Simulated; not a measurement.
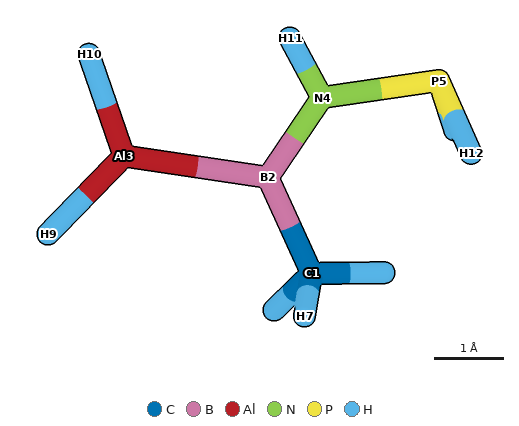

The input geometry (stick view, seen at a tilt; atoms are numbered from 1 in the order of the input). Sticks mark near contacts.

CH$_{8}$AlBNP: molecular dynamics (part 1 of 4)

The run: molecular dynamics of CH$_{8}$AlBNP. Method and program: RKS BLYP-d3bjatm/6-31G*.

The geometry comes from this level: PBE0-D4/def2-TZVP. Figures and captions count atoms from 1; the log counts them from 0 in places.

### Input
```yaml
crystal:
  periodic: [false, false, false]
  atoms:
    - {symbol: C, position_ang: [-1.206742, 0.442814, -0.717406]}
    - {symbol: B, position_ang: [0.014673, -0.322283, -0.097294]}
    - {symbol: Al, position_ang: [0.500274, -2.373191, -0.551117]}
    - {symbol: N, position_ang: [0.901246, 0.309576, 0.803323]}
    - {symbol: P, position_ang: [0.940564, 1.923822, 1.442942]}
    - {symbol: H, position_ang: [-1.404170, 1.432808, -0.297288]}
    - {symbol: H, position_ang: [-1.041053, 0.566742, -1.795539]}
    - {symbol: H, position_ang: [-2.122160, -0.153093, -0.641640]}
    - {symbol: H, position_ang: [-0.334469, -3.317829, -1.530258]}
    - {symbol: H, position_ang: [1.794662, -3.021810, 0.136645]}
    - {symbol: H, position_ang: [1.675908, -0.231797, 1.158101]}
    - {symbol: H, position_ang: [0.714569, 2.657862, 0.247918]}
    - {symbol: H, position_ang: [-0.412903, 2.051579, 1.856313]}
basis:
  gaussian: {orbitals: "6-31G*"}
hamiltonian: {xc: {name: BLYP}, dispersion: d3bjatm}
md: {timestep: 0.5 fs, n_steps: 50, ensemble: nvt_langevin, temperature: 1500, initial_velocities: maxwell_boltzmann, friction: 0.01, seed: 118}
```

Launch command:
```bash
dft run in.yaml --threads 4 --pin off --events-out ev --progress --plain --max-ram 10444MiB
```

### The program's output
```
Functional definition: BLYP
  name "BLYP"
  cite "Becke, Phys. Rev. A 38, 3098 (1988) doi:10.1103/PhysRevA.38.3098"
  cite "Lee, Yang & Parr, Phys. Rev. B 37, 785 (1988) doi:10.1103/PhysRevB.37.785"
  parameter beta = 0.0042
  parameter a = 0.04918
  parameter b = 0.132
  parameter c = 0.2533
  parameter d = 0.349
  exchange = b88_x(beta = beta)
  correlation = lyp_c(a = a, b = b, c = c, d = d)
1262 factors; their error is unknown
mean field evaluation 1: about -19203.9990 eV, gradient 7.4e1 eV
mean field evaluation 2: about -19143.2653 eV, gradient 1.5e2 eV
mean field evaluation 4: about -19216.0273 eV, gradient 1.2e1 eV
mean field evaluation 8: about -19216.4144 eV, gradient 9.3e-2 eV
mean field evaluation 16: about -19216.3592 eV, gradient 1.2e-4 eV
mean field -19216.35917279 eV, -706.1881742840 hartree, gradient 2.6e-5 eV, S^2 0.000000; 0 other end points of the search recorded, 0 dependent functions left out
the calculation of the forces begins
reference -19216.35959059 eV, -706.1881896380 hartree; 27, 27 occupied and 72, 72 virtual orbitals, 1262 factors
md step     0: t =     0.00 fs  T =  1384.6 K  F+E_penalty+E_count = -19217.00201889 eV  E_kin = 2.326680 eV  (29 SCF iters)
these checks for a lower state are left out or cut short: starts, cluster_reference, orbital_swaps, neighbouring_geometries, increment
1262 factors; their error is unknown
mean field -19216.29698633 eV, -706.1858889737 hartree, gradient 1.6e-5 eV, S^2 0.000000; 0 other end points of the search recorded, 0 dependent functions left out
the calculation of the forces begins
reference -19216.29740387 eV, -706.1859043182 hartree; 27, 27 occupied and 72, 72 virtual orbitals, 1262 factors
md step     1: t =     0.50 fs  T =  1387.0 K  F+E_penalty+E_count = -19216.94084148 eV  E_kin = 2.330694 eV  (31 SCF iters, 3 dispersion substeps)
[... from here on the SCF iterations and repeated set-up lines of each step are left out, up to the last step ...]
md step     2: t =     1.00 fs  T =  1310.0 K  F+E_penalty+E_count = -19216.79720120 eV  E_kin = 2.201229 eV  (30 SCF iters, 3 dispersion substeps)
md step     3: t =     1.50 fs  T =  1271.4 K  F+E_penalty+E_count = -19216.59993293 eV  E_kin = 2.136464 eV  (31 SCF iters, 3 dispersion substeps)
md step     4: t =     2.00 fs  T =  1143.5 K  F+E_penalty+E_count = -19216.39176844 eV  E_kin = 1.921539 eV  (31 SCF iters, 3 dispersion substeps)
md step     5: t =     2.50 fs  T =  1058.0 K  F+E_penalty+E_count = -19216.22296169 eV  E_kin = 1.777830 eV  (31 SCF iters, 3 dispersion substeps)
md step     6: t =     3.00 fs  T =  1006.9 K  F+E_penalty+E_count = -19216.11000834 eV  E_kin = 1.691912 eV  (30 SCF iters, 3 dispersion substeps)
md step     7: t =     3.50 fs  T =   940.5 K  F+E_penalty+E_count = -19216.04844844 eV  E_kin = 1.580398 eV  (30 SCF iters, 3 dispersion substeps)
md step     8: t =     4.00 fs  T =   950.5 K  F+E_penalty+E_count = -19216.02847954 eV  E_kin = 1.597179 eV  (30 SCF iters, 3 dispersion substeps)
md step     9: t =     4.50 fs  T =   945.8 K  F+E_penalty+E_count = -19216.04702031 eV  E_kin = 1.589251 eV  (31 SCF iters, 3 dispersion substeps)
md step    10: t =     5.00 fs  T =   977.9 K  F+E_penalty+E_count = -19216.08431244 eV  E_kin = 1.643179 eV  (31 SCF iters, 3 dispersion substeps)
md step    11: t =     5.50 fs  T =   991.5 K  F+E_penalty+E_count = -19216.11845673 eV  E_kin = 1.666167 eV  (31 SCF iters, 3 dispersion substeps)
md step    12: t =     6.00 fs  T =  1083.6 K  F+E_penalty+E_count = -19216.13814372 eV  E_kin = 1.820920 eV  (31 SCF iters, 3 dispersion substeps)
md step    13: t =     6.50 fs  T =  1128.3 K  F+E_penalty+E_count = -19216.13307907 eV  E_kin = 1.895923 eV  (31 SCF iters, 3 dispersion substeps)
md step    14: t =     7.00 fs  T =  1109.6 K  F+E_penalty+E_count = -19216.09790455 eV  E_kin = 1.864553 eV  (30 SCF iters, 3 dispersion substeps)
md step    15: t =     7.50 fs  T =  1071.5 K  F+E_penalty+E_count = -19216.02159165 eV  E_kin = 1.800555 eV  (31 SCF iters, 3 dispersion substeps)
md step    16: t =     8.00 fs  T =  1062.5 K  F+E_penalty+E_count = -19215.91221189 eV  E_kin = 1.785332 eV  (31 SCF iters, 3 dispersion substeps)
md step    17: t =     8.50 fs  T =  1041.0 K  F+E_penalty+E_count = -19215.80454814 eV  E_kin = 1.749282 eV  (31 SCF iters, 3 dispersion substeps)
md step    18: t =     9.00 fs  T =  1058.4 K  F+E_penalty+E_count = -19215.73827249 eV  E_kin = 1.778461 eV  (31 SCF iters, 3 dispersion substeps)
md step    19: t =     9.50 fs  T =  1091.3 K  F+E_penalty+E_count = -19215.73525646 eV  E_kin = 1.833821 eV  (31 SCF iters, 3 dispersion substeps)
md step    20: t =    10.00 fs  T =  1222.8 K  F+E_penalty+E_count = -19215.79814654 eV  E_kin = 2.054784 eV  (31 SCF iters, 3 dispersion substeps)
md step    21: t =    10.50 fs  T =  1274.5 K  F+E_penalty+E_count = -19215.89221634 eV  E_kin = 2.141633 eV  (30 SCF iters, 3 dispersion substeps)
md step    22: t =    11.00 fs  T =  1312.4 K  F+E_penalty+E_count = -19215.95480326 eV  E_kin = 2.205329 eV  (31 SCF iters, 3 dispersion substeps)
md step    23: t =    11.50 fs  T =  1388.0 K  F+E_penalty+E_count = -19215.94845330 eV  E_kin = 2.332391 eV  (31 SCF iters, 3 dispersion substeps)
md step    24: t =    12.00 fs  T =  1361.9 K  F+E_penalty+E_count = -19215.87199290 eV  E_kin = 2.288565 eV  (31 SCF iters, 3 dispersion substeps)
md step    25: t =    12.50 fs  T =  1363.6 K  F+E_penalty+E_count = -19215.74403611 eV  E_kin = 2.291444 eV  (31 SCF iters, 3 dispersion substeps)
md step    26: t =    13.00 fs  T =  1256.6 K  F+E_penalty+E_count = -19215.59611702 eV  E_kin = 2.111534 eV  (31 SCF iters, 3 dispersion substeps)
md step    27: t =    13.50 fs  T =  1198.8 K  F+E_penalty+E_count = -19215.46518931 eV  E_kin = 2.014410 eV  (31 SCF iters, 3 dispersion substeps)
md step    28: t =    14.00 fs  T =  1090.0 K  F+E_penalty+E_count = -19215.37185319 eV  E_kin = 1.831599 eV  (31 SCF iters, 3 dispersion substeps)
md step    29: t =    14.50 fs  T =  1061.4 K  F+E_penalty+E_count = -19215.31736913 eV  E_kin = 1.783577 eV  (31 SCF iters, 3 dispersion substeps)
md step    30: t =    15.00 fs  T =  1035.4 K  F+E_penalty+E_count = -19215.29163398 eV  E_kin = 1.739809 eV  (31 SCF iters, 3 dispersion substeps)
md step    31: t =    15.50 fs  T =  1016.4 K  F+E_penalty+E_count = -19215.29292549 eV  E_kin = 1.707868 eV  (31 SCF iters, 3 dispersion substeps)
md step    32: t =    16.00 fs  T =  1035.3 K  F+E_penalty+E_count = -19215.30802887 eV  E_kin = 1.739692 eV  (31 SCF iters, 3 dispersion substeps)
md step    33: t =    16.50 fs  T =   963.3 K  F+E_penalty+E_count = -19215.31492493 eV  E_kin = 1.618773 eV  (31 SCF iters, 3 dispersion substeps)
md step    34: t =    17.00 fs  T =  1014.6 K  F+E_penalty+E_count = -19215.30530197 eV  E_kin = 1.704949 eV  (31 SCF iters, 3 dispersion substeps)
md step    35: t =    17.50 fs  T =   927.6 K  F+E_penalty+E_count = -19215.28219035 eV  E_kin = 1.558668 eV  (31 SCF iters, 3 dispersion substeps)
md step    36: t =    18.00 fs  T =   919.5 K  F+E_penalty+E_count = -19215.25509892 eV  E_kin = 1.545179 eV  (31 SCF iters, 3 dispersion substeps)
md step    37: t =    18.50 fs  T =   906.4 K  F+E_penalty+E_count = -19215.22299695 eV  E_kin = 1.523098 eV  (31 SCF iters, 3 dispersion substeps)
md step    38: t =    19.00 fs  T =   925.4 K  F+E_penalty+E_count = -19215.18855243 eV  E_kin = 1.555036 eV  (31 SCF iters, 3 dispersion substeps)
md step    39: t =    19.50 fs  T =   881.0 K  F+E_penalty+E_count = -19215.16254995 eV  E_kin = 1.480423 eV  (31 SCF iters, 3 dispersion substeps)
md step    40: t =    20.00 fs  T =   877.5 K  F+E_penalty+E_count = -19215.16211818 eV  E_kin = 1.474501 eV  (31 SCF iters, 3 dispersion substeps)
md step    41: t =    20.50 fs  T =   930.1 K  F+E_penalty+E_count = -19215.19865337 eV  E_kin = 1.562873 eV  (32 SCF iters, 3 dispersion substeps)
md step    42: t =    21.00 fs  T =  1059.5 K  F+E_penalty+E_count = -19215.27311961 eV  E_kin = 1.780447 eV  (31 SCF iters, 3 dispersion substeps)
md step    43: t =    21.50 fs  T =  1118.8 K  F+E_penalty+E_count = -19215.37062391 eV  E_kin = 1.879954 eV  (31 SCF iters, 3 dispersion substeps)
md step    44: t =    22.00 fs  T =  1136.1 K  F+E_penalty+E_count = -19215.45176258 eV  E_kin = 1.909026 eV  (31 SCF iters, 3 dispersion substeps)
md step    45: t =    22.50 fs  T =  1200.8 K  F+E_penalty+E_count = -19215.48361403 eV  E_kin = 2.017740 eV  (31 SCF iters, 3 dispersion substeps)
md step    46: t =    23.00 fs  T =  1230.6 K  F+E_penalty+E_count = -19215.44699375 eV  E_kin = 2.067821 eV  (31 SCF iters, 3 dispersion substeps)
md step    47: t =    23.50 fs  T =  1108.3 K  F+E_penalty+E_count = -19215.33769409 eV  E_kin = 1.862289 eV  (31 SCF iters, 3 dispersion substeps)
md step    48: t =    24.00 fs  T =  1082.6 K  F+E_penalty+E_count = -19215.18568422 eV  E_kin = 1.819135 eV  (31 SCF iters, 3 dispersion substeps)
md step    49: t =    24.50 fs  T =   989.7 K  F+E_penalty+E_count = -19215.03449282 eV  E_kin = 1.662990 eV  (31 SCF iters, 3 dispersion substeps)
these checks for a lower state are left out or cut short: starts, cluster_reference, orbital_swaps, neighbouring_geometries, increment
1262 factors; their error is unknown
mean field -19214.28370831 eV, -706.1119023711 hartree, gradient 1.6e-5 eV, S^2 0.000000; 0 other end points of the search recorded, 0 dependent functions left out
the calculation of the forces begins
reference -19214.28412146 eV, -706.1119175543 hartree; 27, 27 occupied and 72, 72 virtual orbitals, 1262 factors
1262 factors; their error is unknown
mean field evaluation 416: about -19094.7756 eV, gradient 1.8e2 eV
mean field -19214.28370831 eV, -706.1119023711 hartree, gradient 2.1e-5 eV, S^2 0.000000; 1 other end points of the search recorded, 0 dependent functions left out
the calculation of the forces begins
reference -19214.28412146 eV, -706.1119175543 hartree; 27, 27 occupied and 72, 72 virtual orbitals, 1262 factors
md step    50: t =    25.00 fs  T =   880.3 K  F+E_penalty+E_count = -19214.93592213 eV  E_kin = 1.479283 eV  (31 SCF iters, 3 dispersion substeps)
```

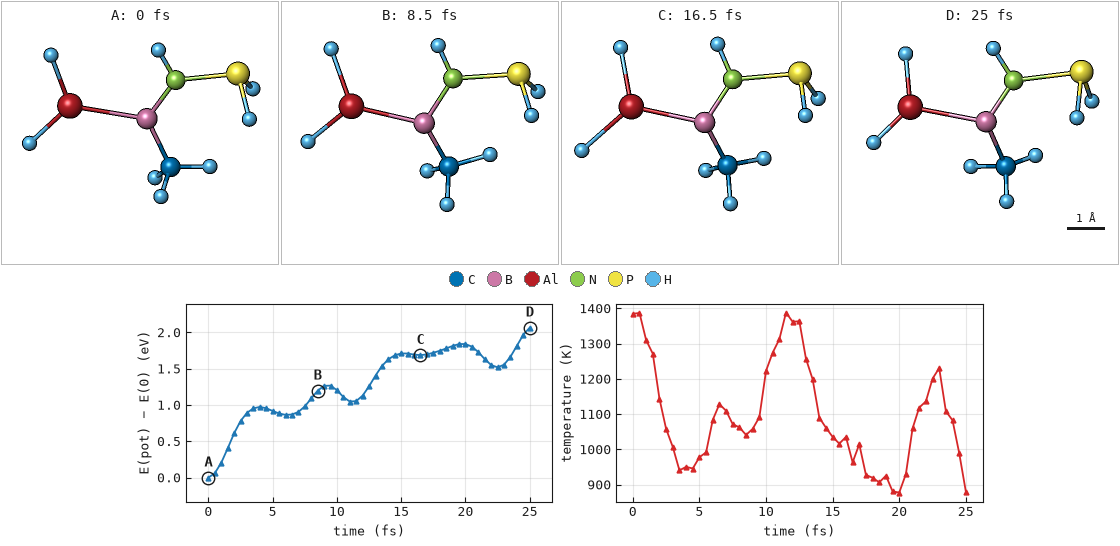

Frames of the molecular dynamics (ball-and-stick, seen at a tilt) above the curves, on which the letters mark them. The trajectory kept here has 51 frames over 25 fs. The temperature starts at 1385 K, ranges from 877 to 1388 K and averages 1047 K over the second half. The potential energy ends 2.066 eV above its first value. After an unweighted best fit of the last frame on the first, the root-mean-square displacement is 0.51 Å, and H10 has moved furthest (1.02 Å).

```
Total energy: -19214.93633529 eV, -706.1358859702 hartree
Atom 0 at    -1.336713     0.257172    -0.536597 Å, force     2.744168    -5.141246    -1.379299 eV/Å
Atom 1 at     0.295297    -0.236569    -0.309923 Å, force    -3.401691    -0.984252    -0.339352 eV/Å
Atom 2 at     0.381820    -2.402546    -0.384430 Å, force     1.311166     2.990244     1.902093 eV/Å
Atom 3 at     0.839221     0.253783     0.849251 Å, force     3.004059     0.082845     2.296236 eV/Å
Atom 4 at     1.078128     2.070799     1.407746 Å, force    -1.010639    -1.570046    -1.754330 eV/Å
Atom 5 at    -1.642679     0.861147     0.215663 Å, force    -1.289486     2.235560     2.523031 eV/Å
Atom 6 at    -1.597182     0.556804    -1.502401 Å, force    -0.745928     0.865334    -1.857493 eV/Å
Atom 7 at    -1.850251    -0.832314    -0.422815 Å, force     0.545447     2.077388    -0.044719 eV/Å
Atom 8 at    -0.060516    -3.165499    -1.479073 Å, force    -1.194978    -2.273498    -2.717624 eV/Å
Atom 9 at     0.842695    -2.924059     1.011643 Å, force     0.159119    -0.596702     0.560051 eV/Å
Atom 10 at     1.528164    -0.412680     1.299379 Å, force    -0.421370     1.284345    -0.349400 eV/Å
Atom 11 at     0.938762     2.360536    -0.024555 Å, force     0.445189     0.642311     0.669994 eV/Å
Atom 12 at    -0.342162     2.222463     1.476842 Å, force    -0.145057     0.387717     0.490812 eV/Å
Dipole moment:     0.100155     0.251543     0.063877 e Å
```

### Trajectory as extended XYZ (Å, eV, eV/Å), 51 frames, from step=0 to step=50
```
13
Properties=species:S:1:pos:R:3:forces:R:3 step=0 time_fs=0.0 energy=-19217.00202 temperature=1384.6
C    -1.2067    0.4428   -0.7174    0.0246  -0.0261   0.0138
B     0.0147   -0.3223   -0.0973   -0.1004  -0.3917  -0.2145
Al    0.5003   -2.3732   -0.5511   -0.0308   0.1281   0.0232
N     0.9012    0.3096    0.8033   -0.0843  -0.4070  -0.2103
P     0.9406    1.9238    1.4429    0.4423   0.7548   0.5992
H    -1.4042    1.4328   -0.2973   -0.0916   0.3090   0.1110
H    -1.0411    0.5667   -1.7955    0.0359   0.0573  -0.3335
H    -2.1222   -0.1531   -0.6416   -0.2992  -0.1674   0.0254
H    -0.3345   -3.3178   -1.5303   -0.0729  -0.1060  -0.0937
H     1.7947   -3.0218    0.1366    0.1266  -0.0827   0.0615
H     1.6759   -0.2318    1.1581    0.4412  -0.3007   0.2053
H     0.7146    2.6579    0.2479   -0.0694   0.1828  -0.2726
H    -0.4129    2.0516    1.8563   -0.3220   0.0496   0.0850
13
Properties=species:S:1:pos:R:3:forces:R:3 step=1 time_fs=0.5 energy=-19216.94084 temperature=1387.0
C    -1.2074    0.4427   -0.7166   -0.4613  -1.2161   0.3433
B     0.0151   -0.3228   -0.1073    0.1210  -0.3719  -0.0456
Al    0.4985   -2.3713   -0.5485    0.1899   0.3521   0.3249
N     0.9022    0.3055    0.8052   -0.5420  -0.1586  -0.4583
P     0.9417    1.9256    1.4393    0.5589   0.6002   0.7720
H    -1.3712    1.4132   -0.2913   -0.4167   0.9072   0.4366
H    -1.0519    0.5765   -1.7751    0.1069   0.0905  -0.9964
H    -2.1300   -0.1966   -0.6380    0.3696   0.4928   0.0089
H    -0.3154   -3.3038   -1.4972   -0.3357  -0.3939  -0.4179
H     1.7645   -3.0349    0.1707    0.1694  -0.0779   0.0775
H     1.6625   -0.2350    1.1702    0.7094  -0.4828   0.3192
H     0.7288    2.6645    0.2547   -0.1043   0.2307  -0.4429
H    -0.4079    2.0683    1.8544   -0.3651   0.0277   0.0787
13
Properties=species:S:1:pos:R:3:forces:R:3 step=2 time_fs=1.0 energy=-19216.79720 temperature=1310.0
C    -1.2080    0.4428   -0.7159   -0.8368  -2.3171   0.7037
B     0.0158   -0.3234   -0.1177    0.3252  -0.3617   0.1172
Al    0.4967   -2.3690   -0.5457    0.4450   0.6197   0.6584
N     0.9029    0.3013    0.8066   -0.9171   0.0652  -0.6760
P     0.9428    1.9272    1.4353    0.6555   0.4542   0.9251
H    -1.3398    1.3958   -0.2834   -0.6912   1.4661   0.7536
H    -1.0620    0.5850   -1.7557    0.1686   0.1522  -1.6921
H    -2.1377   -0.2384   -0.6352    0.8935   1.0752   0.0043
H    -0.2962   -3.2891   -1.4653   -0.6333  -0.7290  -0.7805
H     1.7334   -3.0473    0.2041    0.2128  -0.0736   0.0972
H     1.6512   -0.2378    1.1827    0.9123  -0.6321   0.4081
H     0.7441    2.6716    0.2594   -0.1390   0.2662  -0.5826
H    -0.4034    2.0827    1.8528   -0.3953   0.0147   0.0636
```

Run time: the run behind this (13 atoms in its input) took 57 s of wall time on 4 threads of Arm Neoverse V2. The host was shared, and the program was a development build.
